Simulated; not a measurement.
**K2MnHgF6: densities and their changes**

Space group Fm-3m; not relaxed (largest force 0.6 eV/Å); spin-polarised. Net moment 5.0 μB in the 10-atom cell of the calculation; other magnetic orders weren't tried. Effective Hubbard U: 3.9 eV on Mn d. The cell comes from a database of computed structures, not from a measurement.

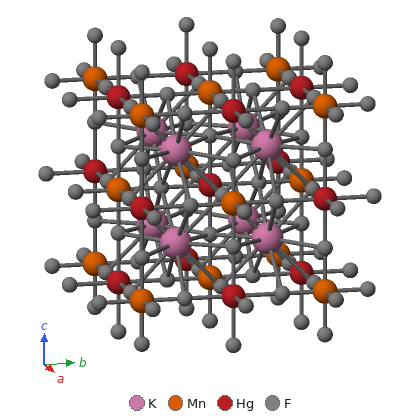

The conventional cell.

```
CELL_PARAMETERS angstrom
8.83684 0.00000 0.00000
0.00000 8.83684 0.00000
0.00000 0.00000 8.83684
ATOMIC_POSITIONS crystal
K 0.25000 0.25000 0.25000
K 0.75000 0.75000 0.25000
K 0.75000 0.25000 0.75000
K 0.25000 0.75000 0.75000
K 0.75000 0.25000 0.25000
K 0.25000 0.75000 0.25000
K 0.25000 0.25000 0.75000
K 0.75000 0.75000 0.75000
Mn 0.00000 0.00000 0.00000
Mn 0.50000 0.50000 0.00000
Mn 0.50000 0.00000 0.50000
Mn 0.00000 0.50000 0.50000
Hg 0.50000 0.00000 0.00000
Hg 0.00000 0.50000 0.00000
Hg 0.00000 0.00000 0.50000
Hg 0.50000 0.50000 0.50000
F 0.00000 0.00000 0.23367
F 0.50000 0.50000 0.23367
F 0.50000 0.00000 0.73367
F 0.00000 0.50000 0.73367
F 0.76633 0.00000 0.00000
F 0.26633 0.50000 0.00000
F 0.26633 0.00000 0.50000
F 0.76633 0.50000 0.50000
F 0.50000 0.00000 0.26633
F 0.00000 0.50000 0.26633
F 0.00000 0.00000 0.76633
F 0.50000 0.50000 0.76633
F 0.00000 0.23367 0.00000
F 0.50000 0.73367 0.00000
F 0.50000 0.23367 0.50000
F 0.00000 0.73367 0.50000
F 0.50000 0.26633 0.00000
F 0.00000 0.76633 0.00000
F 0.00000 0.26633 0.50000
F 0.50000 0.76633 0.50000
F 0.23367 0.00000 0.00000
F 0.73367 0.50000 0.00000
F 0.73367 0.00000 0.50000
F 0.23367 0.50000 0.50000
```

Computed with an electronic-structure code, DFT PBE+U, scalar-relativistic, plane waves, PAW.

Core electrons are frozen (PAW), so the maps are meaningful between the atoms, not at the nuclei.

## 1. Bonding charge

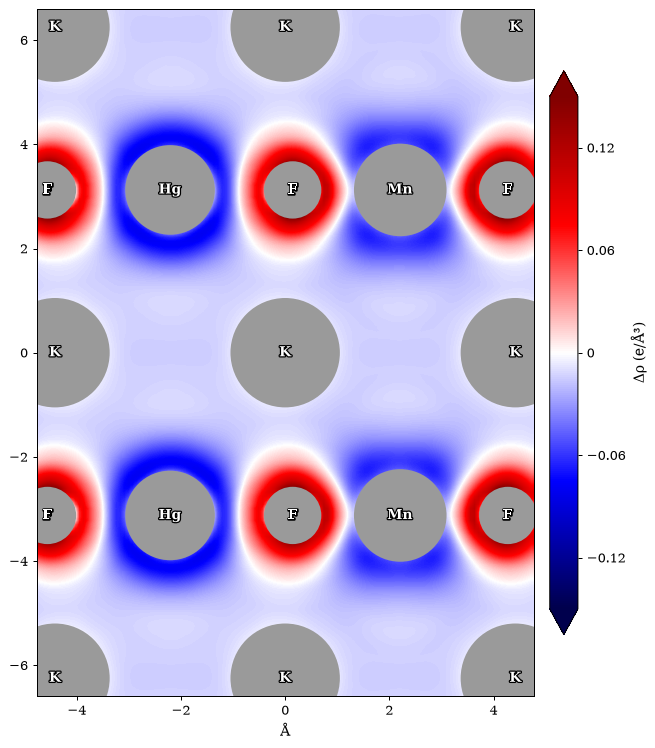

Density of the crystal less the sum of free-atom densities: a map on the (011) plane of the conventional cell, with grey discs over the atomic cores. Cores are masked to 1.0 Å (K), 0.9 Å (Mn), 0.9 Å (Hg) and 0.6 Å (F).

Where does charge go when the atoms form this crystal?

Answer. F–Mn (2.06 Å): Δρ is +0.007 e/Å³ at the midpoint (close to a masked core, so read it with care).
- F–Hg (2.35 Å): Δρ is −0.04 e/Å³ at the midpoint, so little or no bond charge builds up halfway.
- F–K (3.13 Å): Δρ is −0.009 e/Å³ at the midpoint, so little or no bond charge builds up halfway.
- Over the whole cell, outside the masked cores, the largest gain lies at the edge of the masked core of F, and the largest loss, 0.08 e/Å³, lies 1.1 Å from a mercury nucleus.
- The rearranged charge, half the integral of |Δρ|, is about 0.22 e an atom.
- Bader charges: K +0.91, Mn +1.66, Hg +1.18 and F −0.78 e.

## 2. States by energy

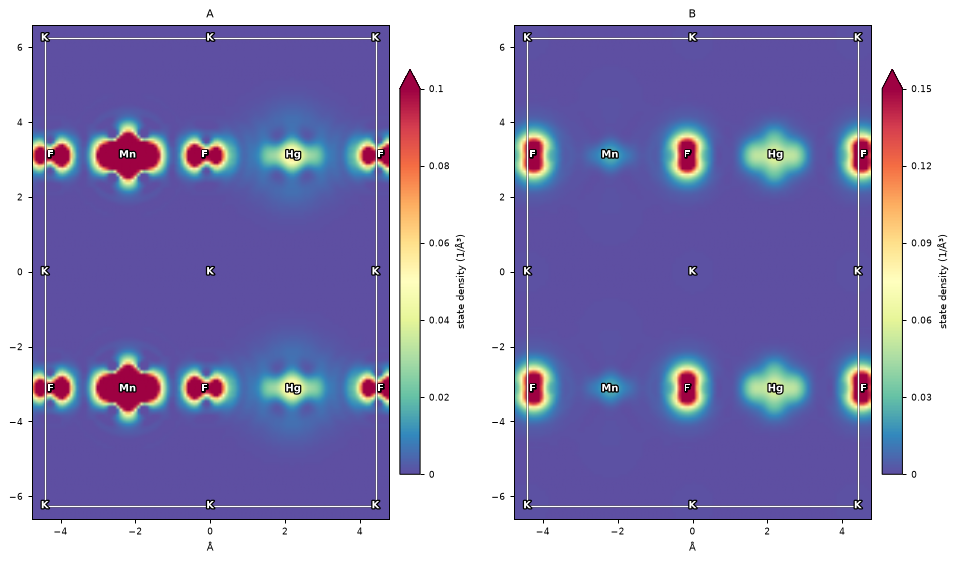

K2MnHgF6: densities of the states in two energy windows, on the (101) plane of the conventional cell.

Match the panels to the energy ranges (zero at the valence-band maximum): −4.2 to −2.4 eV and −1.6 to 0.0 eV.

Answer. Panel A: −1.6 to 0.0 eV, the whole upper valence band, mainly Mn 3d (55 %) and F 2p (35 %).
Panel B: −4.2 to −2.4 eV, a separate group of bands, mainly F 2p (90 %) and Hg 5d (10 %).
The characters are Löwdin shares on a minimal set of atomic orbitals.

## 3. Change of volume

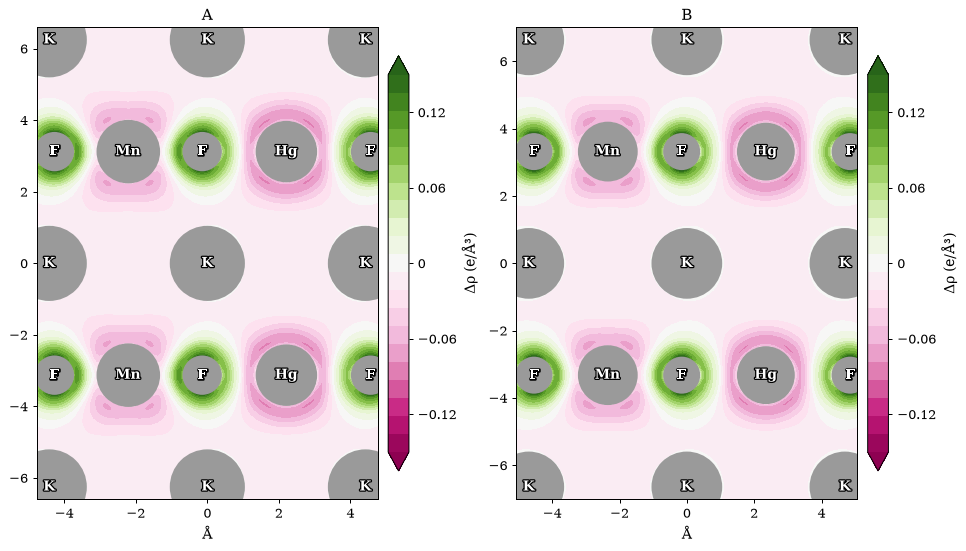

K2MnHgF6: deformation density on the (011) plane of the conventional cell at two volumes, with the same fractional coordinates and one colour scale. Grey discs cover the cores.

Which panel is the larger cell, by how much, and what changes?

Answer. B is the larger cell: B has 120 % of the volume of A. From A to B, F–Hg goes from 2.35 to 2.50 Å, and Δρ at its midpoint from −0.04 to −0.03 e/Å³. From A to B, F–K goes from 3.13 to 3.32 Å, and Δρ at its midpoint from −0.009 to −0.008 e/Å³. The pressure is 0.7 GPa in A and −6.1 GPa in B. Bader charges in A: K +0.91, Mn +1.66, Hg +1.18 and F −0.78 e; in B: K +0.92, Mn +1.65, Hg +1.17 and F −0.78 e. The rearranged charge is 0.22 e an atom in A and 0.24 e in B. The net moment is 5.00 μB a cell in A and 5.00 μB in B. The scaled cell isn't relaxed: forces reach 0.3 eV/Å.

## 4. Putting it together

The two pressures give a mean stiffness −ΔP/Δln V of about 37 GPa over this range, with the atoms held at their fractional positions.

Timing: 3 timed runs behind this (inputs of 10 atoms) needed 27 s to 1.7 min of wall time each, on 2 threads of Arm Neoverse N1. Launch command: `dft run input.yaml --threads 2 --pin off --max-ram 4096MiB --backend cpu --events-out ev --progress --plain --runs-dir out`. The hosts were shared, so the times are rough. The program was a development build.
